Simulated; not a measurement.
# MoH (quartet): wB97M-V, B2PLYP over vertical spin and charge gaps, def2-QZVPP

How well do these functionals follow the top wave-function level for MoH (quartet) over vertical spin and charge gaps?

Method: def2-QZVPP, all electrons in the functionals, frozen cores in the correlation of double hybrids and RPA; program: unnamed code, Gaussian basis.

The runs, in order: wB97M-V, B2PLYP, at charge 0, quartet; charge 0, doublet; charge 0, sextet; charge 1, triplet; charge 1, quintet.

3 further runs of the same task are left out: 1 for a known fault of the program, 2 set aside as unsound or not needed. Runs told in other sessions of the task aren't counted.

## 1. The system

The geometry is a PBE0/def2-TZVP stationary point (not a proven minimum). No spin-orbit coupling is included. Elements past krypton take def2 core potentials.

2 atoms, charge 0, spin multiplicity 4.

Atoms are counted from 1 here; the program's logs count them from 0.

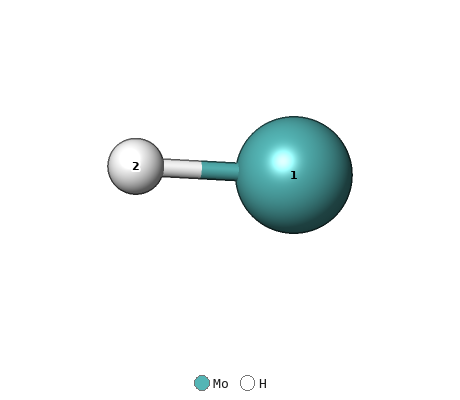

The geometry (molybdenum teal, hydrogen white); atoms are numbered from 1 in the order of the file.

Coordinates:

```xyz
2
charge 0, multiplicity 4
Mo    0.0000    0.0000    0.0000
H     0.0000    0.0000    1.6992
```

No dispersion term is added; wB97M-V holds VV10 nonlocal correlation.

The geometry shown and the zero of energy belong to the point charge 0, quartet. The yardstick, UCCSD(T), and other wave-function levels (R restricted, U unrestricted, valence and pair active spaces) come from earlier runs.

## 2. wB97M-V, charge 0, quartet

The input, in.yaml:

```yaml
crystal:
  periodic: [false, false, false]
  atoms:
    - {symbol: Mo, position_ang: [0.000000, 0.000000, 0.000000]}
    - {symbol: H, position_ang: [0.000000, 0.000000, 1.699200]}
basis:
  gaussian: {orbitals: "def2-QZVPP.json"}
magnetization: {spin_polarized: true, initial_magnetization: 3}
hamiltonian: {xc: {name: wB97M-V}}
output: {orbitals: {seedname: orbitals}}
```

Started as:

```
$ dft run in.yaml --threads 2 --pin off --events-out ev --progress --plain --max-ram 16896MiB --backend cuda --devices 0, --max-vram 18GiB
```

Standard output:

```text
Functional definition: wB97M-V
  name "wB97M-V"
  cite "Mardirossian & Head-Gordon, J. Chem. Phys. 144, 214110 (2016) doi:10.1063/1.4952647"
  cite "Becke, J. Chem. Phys. 107, 8554 (1997) doi:10.1063/1.475007"
  cite "Vydrov & Van Voorhis, J. Chem. Phys. 133, 244103 (2010) doi:10.1063/1.3521275"
  # Of w^i u^j: cxij and so on, Table III.
  parameter omega = 0.3/bohr
  parameter cx = 0.15
  parameter cx01 = 1.007
  parameter cx10 = 0.259
  parameter css00 = 0.443
  parameter css04 = -1.437
  parameter css10 = -4.535
  parameter css20 = -3.390
  parameter css43 = 4.278
  parameter cos00 = 1.000
  parameter cos10 = 1.358
  parameter cos20 = 2.924
  parameter cos21 = -8.812
  parameter cos60 = -1.390
  parameter cos61 = 9.142
  parameter b = 6.0
  parameter c = 0.01
  gx(w, u) = 1 - cx + cx01*u + cx10*w
  gss(w, u) = css00 + css04*u^4 + css10*w + css20*w^2 + css43*w^4*u^3
  gos(w, u) = cos00 + cos10*w + (cos20 + cos21*u)*w^2 + (cos60 + cos61*u)*w^6
  exchange = spin_sum(e_x_unif_sr(omega)*gx(b97_w, b97_u_x)) + cx*exact_x_sr(omega) + exact_x_lr(omega)
  correlation = spin_sum(e_c_pw_mod_same_spin*gss(b97_w, b97_u_same))
      + integral(e_c_pw_mod_opposite_spin*gos(b97_w_opposite, b97_u_opposite)) + vv10(b, c)
458 factors; their error is unknown
120 factors; integrals over basis functions are off by at most 5.6e-5 eV
mean field evaluation 1: about -1864.5583 eV, gradient 1.2e1 eV
mean field evaluation 2: about -1864.9581 eV, gradient 6.7e0 eV
mean field evaluation 4: about -1865.1373 eV, gradient 3.7e-1 eV
mean field evaluation 8: about -1865.1466 eV, gradient 8.0e-2 eV
mean field evaluation 16: about -1865.1593 eV, gradient 2.3e-3 eV
mean field evaluation 32: about -1865.6530 eV, gradient 1.7e-1 eV
mean field evaluation 64: about -1865.5717 eV, gradient 8.0e-1 eV
mean field -1865.65511902 eV, -68.5615610374 hartree, gradient 5.6e-6 eV, S^2 4.728263; 10 other end points of the search recorded, 0 dependent functions left out
reference -1865.65516336 eV, -68.5615626669 hartree; 9, 6 occupied and 102, 105 virtual orbitals, 458 factors
Total energy: -1865.65516336 eV, -68.5615626669 hartree
```

It took 7.5 s on 1 × H100 (card shared with other runs) with 2 threads of AMD EPYC 7R13, shared host; peak host memory 0.91 GiB.

From the report: ⟨S²⟩ of the determinant 4.728 (pure quartet: 3.75). The determinant of wB97M-V (⟨S²⟩ 4.73) is far from a pure spin state, so its energy mixes those of several spin states; that is harmless only where they are near-degenerate.

## 3. wB97M-V, charge 0, doublet

in.yaml, as its differences from that of step 2:

```diff
@@ -7,3 +7,3 @@
   gaussian: {orbitals: "def2-QZVPP.json"}
-magnetization: {spin_polarized: true, initial_magnetization: 3}
+magnetization: {spin_polarized: true, initial_magnetization: 1}
 hamiltonian: {xc: {name: wB97M-V}}
```

The command is unchanged.

Standard output:

```text
Functional definition: wB97M-V
  name "wB97M-V"
  cite "Mardirossian & Head-Gordon, J. Chem. Phys. 144, 214110 (2016) doi:10.1063/1.4952647"
  cite "Becke, J. Chem. Phys. 107, 8554 (1997) doi:10.1063/1.475007"
  cite "Vydrov & Van Voorhis, J. Chem. Phys. 133, 244103 (2010) doi:10.1063/1.3521275"
  # Of w^i u^j: cxij and so on, Table III.
  parameter omega = 0.3/bohr
  parameter cx = 0.15
  parameter cx01 = 1.007
  parameter cx10 = 0.259
  parameter css00 = 0.443
  parameter css04 = -1.437
  parameter css10 = -4.535
  parameter css20 = -3.390
  parameter css43 = 4.278
  parameter cos00 = 1.000
  parameter cos10 = 1.358
  parameter cos20 = 2.924
  parameter cos21 = -8.812
  parameter cos60 = -1.390
  parameter cos61 = 9.142
  parameter b = 6.0
  parameter c = 0.01
  gx(w, u) = 1 - cx + cx01*u + cx10*w
  gss(w, u) = css00 + css04*u^4 + css10*w + css20*w^2 + css43*w^4*u^3
  gos(w, u) = cos00 + cos10*w + (cos20 + cos21*u)*w^2 + (cos60 + cos61*u)*w^6
  exchange = spin_sum(e_x_unif_sr(omega)*gx(b97_w, b97_u_x)) + cx*exact_x_sr(omega) + exact_x_lr(omega)
  correlation = spin_sum(e_c_pw_mod_same_spin*gss(b97_w, b97_u_same))
      + integral(e_c_pw_mod_opposite_spin*gos(b97_w_opposite, b97_u_opposite)) + vv10(b, c)
458 factors; their error is unknown
120 factors; integrals over basis functions are off by at most 5.6e-5 eV
mean field evaluation 1: about -1862.1060 eV, gradient 1.6e1 eV
mean field evaluation 2: about -1862.8483 eV, gradient 8.3e0 eV
mean field evaluation 4: about -1863.1718 eV, gradient 8.9e-1 eV
mean field evaluation 8: about -1863.2909 eV, gradient 8.1e-1 eV
mean field evaluation 16: about -1864.6816 eV, gradient 3.8e0 eV
mean field evaluation 32: about -1864.8977 eV, gradient 4.2e-4 eV
mean field evaluation 64: about -1864.8549 eV, gradient 2.7e-6 eV
mean field evaluation 96: about -1864.8941 eV, gradient 9.0e-1 eV
mean field evaluation 128: about -1864.8950 eV, gradient 1.2e-1 eV
mean field evaluation 160: about -1864.7980 eV, gradient 4.1e-1 eV
mean field -1864.89767524 eV, -68.5337254921 hartree, gradient 2.6e-6 eV, S^2 2.706765; 14 other end points of the search recorded, 0 dependent functions left out
reference -1864.89772108 eV, -68.5337271764 hartree; 8, 7 occupied and 103, 104 virtual orbitals, 458 factors
Total energy: -1864.89772108 eV, -68.5337271764 hartree
```

Run time: 21 s. Hardware: 1 × H100 (card shared with other runs) with 2 threads of AMD EPYC 7R13, shared host; peak host memory 0.91 GiB.

From the report: ⟨S²⟩ of the determinant 2.707 (pure doublet: 0.75). The determinant of wB97M-V (⟨S²⟩ 2.71) is far from a pure spin state, so its energy mixes those of several spin states; that is harmless only where they are near-degenerate.

From charge 0, quartet: +73.1 kJ/mol.

## 4. wB97M-V, charge 0, sextet

in.yaml, as its differences from that of step 3:

```diff
@@ -7,3 +7,3 @@
   gaussian: {orbitals: "def2-QZVPP.json"}
-magnetization: {spin_polarized: true, initial_magnetization: 1}
+magnetization: {spin_polarized: true, initial_magnetization: 5}
 hamiltonian: {xc: {name: wB97M-V}}
```

The command is unchanged.

Standard output:

```text
Functional definition: wB97M-V
  name "wB97M-V"
  cite "Mardirossian & Head-Gordon, J. Chem. Phys. 144, 214110 (2016) doi:10.1063/1.4952647"
  cite "Becke, J. Chem. Phys. 107, 8554 (1997) doi:10.1063/1.475007"
  cite "Vydrov & Van Voorhis, J. Chem. Phys. 133, 244103 (2010) doi:10.1063/1.3521275"
  # Of w^i u^j: cxij and so on, Table III.
  parameter omega = 0.3/bohr
  parameter cx = 0.15
  parameter cx01 = 1.007
  parameter cx10 = 0.259
  parameter css00 = 0.443
  parameter css04 = -1.437
  parameter css10 = -4.535
  parameter css20 = -3.390
  parameter css43 = 4.278
  parameter cos00 = 1.000
  parameter cos10 = 1.358
  parameter cos20 = 2.924
  parameter cos21 = -8.812
  parameter cos60 = -1.390
  parameter cos61 = 9.142
  parameter b = 6.0
  parameter c = 0.01
  gx(w, u) = 1 - cx + cx01*u + cx10*w
  gss(w, u) = css00 + css04*u^4 + css10*w + css20*w^2 + css43*w^4*u^3
  gos(w, u) = cos00 + cos10*w + (cos20 + cos21*u)*w^2 + (cos60 + cos61*u)*w^6
  exchange = spin_sum(e_x_unif_sr(omega)*gx(b97_w, b97_u_x)) + cx*exact_x_sr(omega) + exact_x_lr(omega)
  correlation = spin_sum(e_c_pw_mod_same_spin*gss(b97_w, b97_u_same))
      + integral(e_c_pw_mod_opposite_spin*gos(b97_w_opposite, b97_u_opposite)) + vv10(b, c)
458 factors; their error is unknown
120 factors; integrals over basis functions are off by at most 5.6e-5 eV
mean field evaluation 1: about -1865.6530 eV, gradient 1.6e1 eV
mean field evaluation 2: about -1866.2574 eV, gradient 1.1e1 eV
mean field evaluation 4: about -1866.7150 eV, gradient 5.1e-1 eV
mean field evaluation 8: about -1866.7259 eV, gradient 2.8e-2 eV
mean field evaluation 16: about -1866.7396 eV, gradient 3.4e-4 eV
mean field -1866.73962243 eV, -68.6014158028 hartree, gradient 2.7e-5 eV, S^2 8.770913; 0 other end points of the search recorded, 0 dependent functions left out
reference -1866.73966754 eV, -68.6014174604 hartree; 10, 5 occupied and 101, 106 virtual orbitals, 458 factors
Total energy: -1866.73966754 eV, -68.6014174604 hartree
```

Run time: 2.5 s. Hardware: 1 × H100 (card shared with other runs) with 2 threads of AMD EPYC 7R13, shared host; peak host memory 0.9 GiB.

From the report: ⟨S²⟩ of the determinant 8.771 (pure sextet: 8.75).

From charge 0, quartet: -104.6 kJ/mol.

## 5. wB97M-V, charge 1, triplet

in.yaml, as its differences from that of step 4:

```diff
@@ -7,3 +7,4 @@
   gaussian: {orbitals: "def2-QZVPP.json"}
-magnetization: {spin_polarized: true, initial_magnetization: 5}
+total_charge: 1
+magnetization: {spin_polarized: true, initial_magnetization: 2}
 hamiltonian: {xc: {name: wB97M-V}}
```

The command is unchanged.

Standard output:

```text
Functional definition: wB97M-V
  name "wB97M-V"
  cite "Mardirossian & Head-Gordon, J. Chem. Phys. 144, 214110 (2016) doi:10.1063/1.4952647"
  cite "Becke, J. Chem. Phys. 107, 8554 (1997) doi:10.1063/1.475007"
  cite "Vydrov & Van Voorhis, J. Chem. Phys. 133, 244103 (2010) doi:10.1063/1.3521275"
  # Of w^i u^j: cxij and so on, Table III.
  parameter omega = 0.3/bohr
  parameter cx = 0.15
  parameter cx01 = 1.007
  parameter cx10 = 0.259
  parameter css00 = 0.443
  parameter css04 = -1.437
  parameter css10 = -4.535
  parameter css20 = -3.390
  parameter css43 = 4.278
  parameter cos00 = 1.000
  parameter cos10 = 1.358
  parameter cos20 = 2.924
  parameter cos21 = -8.812
  parameter cos60 = -1.390
  parameter cos61 = 9.142
  parameter b = 6.0
  parameter c = 0.01
  gx(w, u) = 1 - cx + cx01*u + cx10*w
  gss(w, u) = css00 + css04*u^4 + css10*w + css20*w^2 + css43*w^4*u^3
  gos(w, u) = cos00 + cos10*w + (cos20 + cos21*u)*w^2 + (cos60 + cos61*u)*w^6
  exchange = spin_sum(e_x_unif_sr(omega)*gx(b97_w, b97_u_x)) + cx*exact_x_sr(omega) + exact_x_lr(omega)
  correlation = spin_sum(e_c_pw_mod_same_spin*gss(b97_w, b97_u_same))
      + integral(e_c_pw_mod_opposite_spin*gos(b97_w_opposite, b97_u_opposite)) + vv10(b, c)
458 factors; their error is unknown
120 factors; integrals over basis functions are off by at most 5.6e-5 eV
mean field evaluation 1: about -1854.8155 eV, gradient 2.5e1 eV
mean field evaluation 2: about -1856.4455 eV, gradient 1.5e1 eV
mean field evaluation 4: about -1857.2124 eV, gradient 8.6e-1 eV
mean field evaluation 8: about -1857.2682 eV, gradient 1.4e-1 eV
mean field evaluation 16: about -1857.2817 eV, gradient 2.8e-3 eV
mean field evaluation 32: about -1857.8771 eV, gradient 1.7e0 eV
mean field evaluation 64: about -1858.0183 eV, gradient 1.1e-1 eV
mean field evaluation 96: about -1857.9942 eV, gradient 7.0e-2 eV
mean field evaluation 128: about -1858.0197 eV, gradient 4.4e-6 eV
mean field -1858.01971285 eV, -68.2809650364 hartree, gradient 4.4e-6 eV, S^2 3.011465; 10 other end points of the search recorded, 0 dependent functions left out
reference -1858.01975361 eV, -68.2809665343 hartree; 8, 6 occupied and 103, 105 virtual orbitals, 458 factors
Total energy: -1858.01975361 eV, -68.2809665343 hartree
```

It took 36 s on 1 × H100 (card shared with other runs) with 2 threads of AMD EPYC 7R13, shared host; peak host memory 0.91 GiB.

From the report: ⟨S²⟩ of the determinant 3.011 (pure triplet: 2.00). The determinant of wB97M-V (⟨S²⟩ 3.01) is far from a pure spin state, so its energy mixes those of several spin states; that is harmless only where they are near-degenerate.

From charge 0, quartet: +736.7 kJ/mol.

## 6. wB97M-V, charge 1, quintet

in.yaml, as its differences from that of step 5:

```diff
@@ -8,3 +8,3 @@
 total_charge: 1
-magnetization: {spin_polarized: true, initial_magnetization: 2}
+magnetization: {spin_polarized: true, initial_magnetization: 4}
 hamiltonian: {xc: {name: wB97M-V}}
```

Same command.

Standard output:

```text
Functional definition: wB97M-V
  name "wB97M-V"
  cite "Mardirossian & Head-Gordon, J. Chem. Phys. 144, 214110 (2016) doi:10.1063/1.4952647"
  cite "Becke, J. Chem. Phys. 107, 8554 (1997) doi:10.1063/1.475007"
  cite "Vydrov & Van Voorhis, J. Chem. Phys. 133, 244103 (2010) doi:10.1063/1.3521275"
  # Of w^i u^j: cxij and so on, Table III.
  parameter omega = 0.3/bohr
  parameter cx = 0.15
  parameter cx01 = 1.007
  parameter cx10 = 0.259
  parameter css00 = 0.443
  parameter css04 = -1.437
  parameter css10 = -4.535
  parameter css20 = -3.390
  parameter css43 = 4.278
  parameter cos00 = 1.000
  parameter cos10 = 1.358
  parameter cos20 = 2.924
  parameter cos21 = -8.812
  parameter cos60 = -1.390
  parameter cos61 = 9.142
  parameter b = 6.0
  parameter c = 0.01
  gx(w, u) = 1 - cx + cx01*u + cx10*w
  gss(w, u) = css00 + css04*u^4 + css10*w + css20*w^2 + css43*w^4*u^3
  gos(w, u) = cos00 + cos10*w + (cos20 + cos21*u)*w^2 + (cos60 + cos61*u)*w^6
  exchange = spin_sum(e_x_unif_sr(omega)*gx(b97_w, b97_u_x)) + cx*exact_x_sr(omega) + exact_x_lr(omega)
  correlation = spin_sum(e_c_pw_mod_same_spin*gss(b97_w, b97_u_same))
      + integral(e_c_pw_mod_opposite_spin*gos(b97_w_opposite, b97_u_opposite)) + vv10(b, c)
458 factors; their error is unknown
120 factors; integrals over basis functions are off by at most 5.6e-5 eV
mean field evaluation 1: about -1856.5286 eV, gradient 2.1e1 eV
mean field evaluation 2: about -1857.6806 eV, gradient 1.1e1 eV
mean field evaluation 4: about -1858.1039 eV, gradient 4.9e-1 eV
mean field evaluation 8: about -1858.1128 eV, gradient 4.1e-2 eV
mean field evaluation 16: about -1858.1248 eV, gradient 8.6e-5 eV
mean field evaluation 32: about -1858.6864 eV, gradient 4.2e0 eV
mean field -1859.21240882 eV, -68.3247958046 hartree, gradient 6.4e-6 eV, S^2 6.045234; 3 other end points of the search recorded, 0 dependent functions left out
reference -1859.21244951 eV, -68.3247972999 hartree; 9, 5 occupied and 102, 106 virtual orbitals, 458 factors
Total energy: -1859.21244951 eV, -68.3247972999 hartree
```

It took 4.7 s on 1 × H100 (card shared with other runs) with 2 threads of AMD EPYC 7R13, shared host; peak host memory 0.9 GiB.

From the report: ⟨S²⟩ of the determinant 6.045 (pure quintet: 6.00).

From charge 0, quartet: +621.6 kJ/mol.

[end of part 1 of 2]
